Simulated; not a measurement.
# In: energies, forces and stress near the listed structure

A set of self-consistent runs on In under moves of single atoms, further strains and shifts, to map its energy surface near the listed cell.

Program: an electronic-structure code. Level of theory: DFT PBEsol, scalar-relativistic, plane waves, PAW. These are calculated values, not measurements.

## (1) The system as given

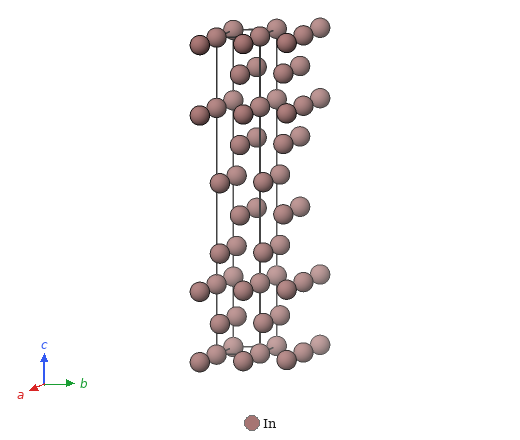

Start, viewed slightly off an axis; indium brown. 2×2×1 cells are drawn. Atoms on the faces are drawn again on the opposite ones. The cell drawn here is the conventional one.

Structure file:

```cif
data_structure
_symmetry_space_group_name_H-M 'R-3m:H'
_symmetry_Int_Tables_number 166
_cell_length_a 3.3393
_cell_length_b 3.3393
_cell_length_c 24.6224
_cell_angle_alpha 90.000
_cell_angle_beta 90.000
_cell_angle_gamma 120.000
_cell_volume 237.77
loop_
_atom_site_label
_atom_site_type_symbol
_atom_site_symmetry_multiplicity
_atom_site_Wyckoff_symbol
_atom_site_fract_x
_atom_site_fract_y
_atom_site_fract_z
_atom_site_occupancy
In1 In 3 a 0.00000 0.00000 0.00000 1
In2 In 6 c 0.66667 0.33333 0.11135 1
```

The structure comes from the Materials Project (structure only).

## (2) A distortion that keeps the symmetry

Against the listed cell: strain xx, yy, zz, yz, xz, xy = +1.8, +1.8, +10.8, +0.0, +0.0, +0.0 %; atoms moved by 0.25 Å root mean square, at most 0.31 Å.

The input, input.yaml:

```yaml
crystal:
  lattice:
    - [1.699222781, 0.98104673, 9.0915711913]
    - [-1.699222781, 0.98104673, 9.0915711913]
    - [0.0, -1.96209346, 9.0915711913]
  atoms:
    - { symbol: In, position: [0.0, 0.0, 0.0] }
    - { symbol: In, position: [0.7904475162, 0.7904475162, 0.7904475162] }
    - { symbol: In, position: [0.2095524838, 0.2095524838, 0.2095524838] }
basis:
  ecutwfc: 420
kpoints:
  mp_grid: { grid: [15, 15, 15] }
hamiltonian:
  xc: pbesol
scf:
  occupations: { method: gaussian, width: 0.1 }
output:
  forces: true
  stress: true
  eigenvalues: true
```

The log of the run:

```text
Warning: RAYON_NUM_THREADS=1 ignored (pool sized by the plan → 1); use --threads N
basis.fft_grid_basis auto: the FFT boxes are laid along the combinations [[1, 0, -1], [0, 1, -1], [0, 0, 1]] of the cell's own vectors, 3.398, 3.398 and 9.301 Å long. The dense box has 24×24×64 points. Along the cell's own vectors, as sized, it would have 64×64×64, 7.11 times as many. Of the 12 symmetry operations that the crystal satisfies within crystal.symmetry.tolerance (time reversal apart; of a slab, those that keep its plane) the dense box along the cell's own vectors carries 12, and the one as laid loses 8 of those. basis.fft_grid_basis: typed keeps the cell's own vectors: state it where this run's energies or levels are differenced outside the engine with another run's, or held beside a run that keeps those vectors.
Engine: dft, aarch64-unknown-linux-gnu
Pseudopotentials: kind: paw
Pseudopotential: In, paw, valence charge 13, recommended cutoff 420 eV (normal), In.paw
Functional definition: PBEsol
  exchange = pbesol_x
  correlation = pbesol_c
Crystal: 3 atoms, lattice volume = 90.935 Å³
Basis set: ecut = 420 eV, 1789 PW (Γ), FFT grids on a1−a3, a2−a3, a3, exchange–correlation on 48×48×128 points (8 copies of the dense FFT grid, shifted against one another)
Bands: 24, of which v1, the nominal top of the filled ones, is band 20 counted from 1 (19 counted from 0)
Symmetry: 12 space group operations
Space group: R-3m (ITA 166), of the structure as read, at distance tolerance 4.5e-5 Å
k-points: 344 of 3375
Non-local potential: In, projectors of the file, l = 0: 2, l = 1: 2, l = 2: 2, l = 3: 2
PAW form: soft (Blöchl's): semilocal exchange-correlation on the pseudo side does not see the compensation charge
PAW frozen core: In, regenerated for the run's functional, and the local potential with it (the file was generated under x = pbe(κ = 0.804, μ = 0.2195149727645171), c = pbe(β = 0.06672455060314922))
PAW one-centre angular grid: In, 590 points (default); XC on 64 Gauss nodes
Initial density: superposition of atomic densities (neutral atoms: chi_scale 0, normalization atom), corrected by the library's trained network
Initial wavefunctions: pseudopotential atomic-orbital guess
Functional: x = pbesol(κ = 0.804, μ = 0.12345679012345678), c = pbesol(β = 0.046)
SCF iter   1: F=—  HF=-16575.744793 eV  |F-HF|=—  |Δ(HF+E_count)|=         —  Δρ=3.41e-3  dr2=6.85e-2  ethr=1.77e-3  ⟨swp⟩=6.0  Hψ=36983  notcnv=0
preconditioner: auto → Kerker (q_TF=auto, 2.369 Å⁻¹)  [metal: Δε(μ)=0.013 eV  Ē_g=14.767 eV  σ=0.100 eV  W_gap=0.07  n_scr=24 (ndim 8)  ℏωp=24.3 eV  f_vac=0.000  D(μ)=1.13/eV (n_scr^D=4)]
SCF iter   2: F=—  HF=-16575.734755 eV  |F-HF|=—  |Δ(HF+E_count)|=   1.00e-2  Δρ=2.05e-3  dr2=3.33e-2  ethr=1.76e-4  ⟨swp⟩=1.0  Hψ=11013  notcnv=0  defer=1
SCF iter   3: F=—  HF=-16575.729993 eV  |F-HF|=—  |Δ(HF+E_count)|=   4.76e-3  Δρ=9.55e-4  dr2=1.79e-3  ethr=8.54e-5  ⟨swp⟩=1.9  Hψ=9824  notcnv=0  defer=1
SCF iter   4: F=—  HF=-16575.729917 eV  |F-HF|=—  |Δ(HF+E_count)|=   7.58e-5  Δρ=1.02e-3  dr2=6.15e-4  ethr=4.60e-6  ⟨swp⟩=2.0  Hψ=14755  notcnv=0  defer=1
SCF iter   5: F=—  HF=-16575.729607 eV  |F-HF|=—  |Δ(HF+E_count)|=   3.10e-4  Δρ=8.56e-5  dr2=2.25e-5  ethr=1.58e-6  ⟨swp⟩=2.0  Hψ=14375  notcnv=0  defer=1
SCF iter   6: F=—  HF=-16575.729604 eV  |F-HF|=—  |Δ(HF+E_count)|=   2.47e-6  Δρ=2.93e-5  dr2=2.20e-6  ethr=5.76e-8  ⟨swp⟩=2.0  Hψ=8973  notcnv=0  defer=17
SCF iter   7: F=—  HF=-16575.729604 eV  |F-HF|=—  |Δ(HF+E_count)|=   4.17e-7  Δρ=1.72e-5  dr2=2.38e-7  ethr=5.65e-9  ⟨swp⟩=2.0  Hψ=14812  notcnv=0  defer=18
SCF iter   8: F=-16575.729604 eV  HF=-16575.729604 eV  |F-HF|=2.07e-9  |Δ(HF+E_count)|=   7.91e-8  Δρ=2.62e-6  dr2=6.94e-9  ethr=2.56e-10  ⟨swp⟩=6.8  Hψ=37179  notcnv=0
SCF 1 converged in 8 iterations: F = -16575.729604 eV  dr2 = 6.94e-9
SCF converged after 8 iterations
Free energy (F): -16575.729604 eV
Harris-Foulkes:  -16575.729604 eV  (|F-HF|=2.07e-9)
Internal energy: -16575.723724 eV  (E = F + TS)
E sigma→0 (E₀):  -16575.726664 eV
Entropy (-TS):   -0.005880 eV (-1.960 meV/atom)
Fermi energy:    8.177361 eV
--- Per-component energies (eV) ---
  E_band       = -147.658646
  E_kinetic    = 722.024879
  E_local      = -3725.974310  (includes V_loc(G=0)·N_el)
  E_nonlocal   = 1101.881421
  E_hartree    = 1473.905352
  E_xc         = -640.891313
  E_vxc        = -299.440557  (∫ρ·V_xc dr)
  E_paw        = -12243.069320  (= ΣΔE_a)
  E_vpaw       = -893.959800  (= ΣTr[D̂ρ^β])
  E_aug_tail   = 0.000074  (compensation charges beyond the density's cutoff)
  E_ewald      = -3264.308215
  E_core_change = 0.707707  (= ΣΔE_core)
  E_smearing   = -0.005880  (= −TS)
  E_closure    = -0.000000  (closes the sum)
  Σ components = -16575.729604   (vs F -16575.729604, Δ=0.00e0)
--- Forces (eV/Å), atoms counted from 1 ---
  atom   1  In    -0.00000000    -0.00000000     0.00000000
  atom   2  In     0.00000000     0.00000000    -0.99812655
  atom   3  In     0.00000000    -0.00000000     0.99812655
  max |Σ_I F_I| component: 1.11e-16 eV/Å
--- Stress (GPa, compression-positive) ---
       -2.744515       0.000000       0.000000
        0.000000      -2.744515      -0.000000
       -0.000000      -0.000000      -1.840372
  P = ⅓ Tr σ = -2.4431 GPa (-24.431 kbar)
--- Band table (eV; the first three rows and the last of 344) ---
  k-point 0: bands = ["-6.5108", "-6.4591", "-6.4591", "-6.4118", "-6.4118", "-6.3502", "-6.3281", "-6.2703", "-6.2703", "-6.2336", "-6.2336", "-6.1345", "-6.1345", "-6.0715", "-6.0715", "-1.0885", "1.0587", "2.2189", "7.5732", "8.2361", "16.1110", "16.1110", "16.6358", "17.2656"]
  k-point 1: bands = ["-6.5180", "-6.4548", "-6.4461", "-6.4163", "-6.4007", "-6.3428", "-6.3243", "-6.2723", "-6.2599", "-6.2385", "-6.2322", "-6.1411", "-6.1358", "-6.0788", "-6.0699", "-1.0027", "1.1359", "2.3043", "7.6230", "8.3519", "15.0597", "15.6640", "16.3837", "16.6550"]
  k-point 2: bands = ["-6.5335", "-6.4452", "-6.4420", "-6.4004", "-6.3692", "-6.3277", "-6.3187", "-6.2722", "-6.2528", "-6.2314", "-6.2241", "-6.1590", "-6.1393", "-6.0952", "-6.0656", "-0.7448", "1.3686", "2.5603", "7.7854", "8.6807", "13.1979", "14.6480", "14.8528", "16.1339"]
  k-point 343: bands = ["-6.5186", "-6.4545", "-6.4457", "-6.4163", "-6.4013", "-6.3366", "-6.3311", "-6.2721", "-6.2598", "-6.2367", "-6.2306", "-6.1432", "-6.1388", "-6.0777", "-6.0682", "-0.9364", "0.6594", "3.3501", "5.4776", "11.3337", "13.3904", "15.0220", "15.6123", "16.6405"]
```

It took 42 s on 1 thread of an Arm CPU, shared host; peak memory 0.74 GiB.

## (3) A distortion that keeps the symmetry

Against the listed cell: strain xx, yy, zz, yz, xz, xy = +0.4, +0.4, +1.9, +0.0, +0.0, +0.0 %; atoms moved by 0.03 Å root mean square, at most 0.04 Å.

The input, input.yaml:

```yaml
crystal:
  lattice:
    - [1.6763153639, 0.9678211266, 8.3634050518]
    - [-1.6763153639, 0.9678211266, 8.3634050518]
    - [0.0, -1.9356422531, 8.3634050518]
  atoms:
    - { symbol: In, position: [0.0, 0.0, 0.0] }
    - { symbol: In, position: [0.7795044731, 0.7795044731, 0.7795044731] }
    - { symbol: In, position: [0.2204955269, 0.2204955269, 0.2204955269] }
basis:
  ecutwfc: 420
kpoints:
  mp_grid: { grid: [15, 15, 15] }
hamiltonian:
  xc: pbesol
scf:
  occupations: { method: gaussian, width: 0.1 }
output:
  forces: true
  stress: true
  eigenvalues: true
```

The log of the run:

```text
Warning: RAYON_NUM_THREADS=1 ignored (pool sized by the plan → 1); use --threads N
basis.fft_grid_basis auto: the FFT boxes are laid along the combinations [[1, 0, -1], [0, 1, -1], [0, 0, 1]] of the cell's own vectors, 3.353, 3.353 and 8.584 Å long. The dense box has 24×24×60 points. Along the cell's own vectors, as sized, it would have 60×60×60, 6.25 times as many. Of the 12 symmetry operations that the crystal satisfies within crystal.symmetry.tolerance (time reversal apart; of a slab, those that keep its plane) the dense box along the cell's own vectors carries 12, and the one as laid loses 8 of those. basis.fft_grid_basis: typed keeps the cell's own vectors: state it where this run's energies or levels are differenced outside the engine with another run's, or held beside a run that keeps those vectors.
[... 6 set-up lines as earlier in the session ...]
Crystal: 3 atoms, lattice volume = 81.411 Å³
Basis set: ecut = 420 eV, 1617 PW (Γ), FFT grids on a1−a3, a2−a3, a3, exchange–correlation on 48×48×120 points (8 copies of the dense FFT grid, shifted against one another)
Bands: 24, of which v1, the nominal top of the filled ones, is band 20 counted from 1 (19 counted from 0)
[... 1 set-up line as earlier in the session ...]
Space group: R-3m (ITA 166), of the structure as read, at distance tolerance 4.3e-5 Å
k-points: 344 of 3375
[... 7 set-up lines as earlier in the session ...]
SCF iter   1: F=—  HF=-16576.182583 eV  |F-HF|=—  |Δ(HF+E_count)|=         —  Δρ=2.73e-3  dr2=6.19e-3  ethr=1.77e-3  ⟨swp⟩=5.6  Hψ=35697  notcnv=0
preconditioner: auto → Kerker (q_TF=auto, 2.413 Å⁻¹)  [metal: Δε(μ)=0.008 eV  Ē_g=14.986 eV  σ=0.100 eV  W_gap=0.05  n_scr=24 (ndim 8)  ℏωp=25.7 eV  f_vac=0.000  D(μ)=1.45/eV (n_scr^D=4)]
SCF iter   2: F=—  HF=-16576.175997 eV  |F-HF|=—  |Δ(HF+E_count)|=   6.59e-3  Δρ=1.33e-3  dr2=1.75e-3  ethr=1.59e-5  ⟨swp⟩=2.1  Hψ=17409  notcnv=0
SCF iter   3: F=—  HF=-16576.175292 eV  |F-HF|=—  |Δ(HF+E_count)|=   7.05e-4  Δρ=5.13e-4  dr2=1.07e-4  ethr=4.48e-6  ⟨swp⟩=2.0  Hψ=14760  notcnv=0
SCF iter   4: F=—  HF=-16576.175309 eV  |F-HF|=—  |Δ(HF+E_count)|=   1.71e-5  Δρ=4.28e-4  dr2=1.20e-4  ethr=2.75e-7  ⟨swp⟩=2.0  Hψ=14796  notcnv=0
SCF iter   5: F=—  HF=-16576.175263 eV  |F-HF|=—  |Δ(HF+E_count)|=   4.54e-5  Δρ=2.13e-4  dr2=2.91e-5  ethr=2.75e-7  ⟨swp⟩=2.4  Hψ=14606  notcnv=0
SCF iter   6: F=—  HF=-16576.175251 eV  |F-HF|=—  |Δ(HF+E_count)|=   1.26e-5  Δρ=4.90e-5  dr2=1.52e-6  ethr=7.45e-8  ⟨swp⟩=2.0  Hψ=13301  notcnv=0
SCF iter   7: F=-16576.175250 eV  HF=-16576.175250 eV  |F-HF|=3.10e-8  |Δ(HF+E_count)|=   7.90e-7  Δρ=6.97e-6  dr2=3.34e-8  ethr=2.56e-10  ⟨swp⟩=5.7  Hψ=37030  notcnv=0
SCF 1 converged in 7 iterations: F = -16576.175250 eV  dr2 = 3.34e-8
SCF converged after 7 iterations
Free energy (F): -16576.175250 eV
Harris-Foulkes:  -16576.175250 eV  (|F-HF|=3.10e-8)
Internal energy: -16576.168015 eV  (E = F + TS)
E sigma→0 (E₀):  -16576.171632 eV
Entropy (-TS):   -0.007235 eV (-2.412 meV/atom)
Fermi energy:    9.572492 eV
--- Per-component energies (eV) ---
  E_band       = -92.577470
  E_kinetic    = 723.427991
  E_local      = -3298.922113  (includes V_loc(G=0)·N_el)
  E_nonlocal   = 1102.020297
  E_hartree    = 1288.180741
  E_xc         = -641.749875
  E_vxc        = -300.645796  (∫ρ·V_xc dr)
  E_paw        = -12243.612172  (= ΣΔE_a)
  E_vpaw       = -894.831421  (= ΣTr[D̂ρ^β])
  E_aug_tail   = 0.000074  (compensation charges beyond the density's cutoff)
  E_ewald      = -3506.220665
  E_core_change = 0.707707  (= ΣΔE_core)
  E_smearing   = -0.007235  (= −TS)
  E_closure    = 0.000000  (closes the sum)
  Σ components = -16576.175250   (vs F -16576.175250, Δ=0.00e0)
--- Forces (eV/Å), atoms counted from 1 ---
  atom   1  In    -0.00000000     0.00000000     0.00000000
  atom   2  In     0.00000000    -0.00000000    -0.09901445
  atom   3  In     0.00000000     0.00000000     0.09901445
  max |Σ_I F_I| component: 1.47e-31 eV/Å
--- Stress (GPa, compression-positive) ---
       -2.047136      -0.000000       0.000000
       -0.000000      -2.047136      -0.000000
        0.000000      -0.000000      -2.302834
  P = ⅓ Tr σ = -2.1324 GPa (-21.324 kbar)
--- Band table (eV; the first three rows and the last of 344) ---
  k-point 0: bands = ["-4.9844", "-4.9721", "-4.9456", "-4.9274", "-4.9274", "-4.9137", "-4.9137", "-4.8941", "-4.8941", "-4.8062", "-4.8062", "-4.6867", "-4.6867", "-4.6779", "-4.6779", "0.2604", "2.5228", "2.7221", "9.8135", "9.9688", "18.2374", "18.2374", "18.4385", "18.4385"]
  k-point 1: bands = ["-4.9815", "-4.9678", "-4.9434", "-4.9291", "-4.9168", "-4.9103", "-4.9019", "-4.8933", "-4.8832", "-4.8113", "-4.8096", "-4.6987", "-4.6872", "-4.6816", "-4.6769", "0.3466", "2.5650", "2.8535", "9.7545", "10.1919", "17.0199", "17.6119", "17.7057", "18.1230"]
  k-point 2: bands = ["-4.9871", "-4.9686", "-4.9380", "-4.9193", "-4.9032", "-4.8894", "-4.8844", "-4.8684", "-4.8532", "-4.8235", "-4.8150", "-4.7228", "-4.6957", "-4.6879", "-4.6746", "0.6065", "2.7390", "3.2002", "9.8047", "10.6269", "15.0306", "15.8818", "16.8538", "17.3555"]
  k-point 343: bands = ["-4.9891", "-4.9569", "-4.9466", "-4.9294", "-4.9159", "-4.9061", "-4.9036", "-4.8970", "-4.8941", "-4.7781", "-4.7780", "-4.7492", "-4.7445", "-4.6568", "-4.6458", "0.8307", "1.0346", "5.1464", "6.3984", "14.8620", "15.2434", "16.7951", "17.4111", "18.2593"]
```

It took 38 s on 1 thread of an Arm CPU, shared host; peak memory 0.7 GiB.

(Part 1 of 2 ends here.)
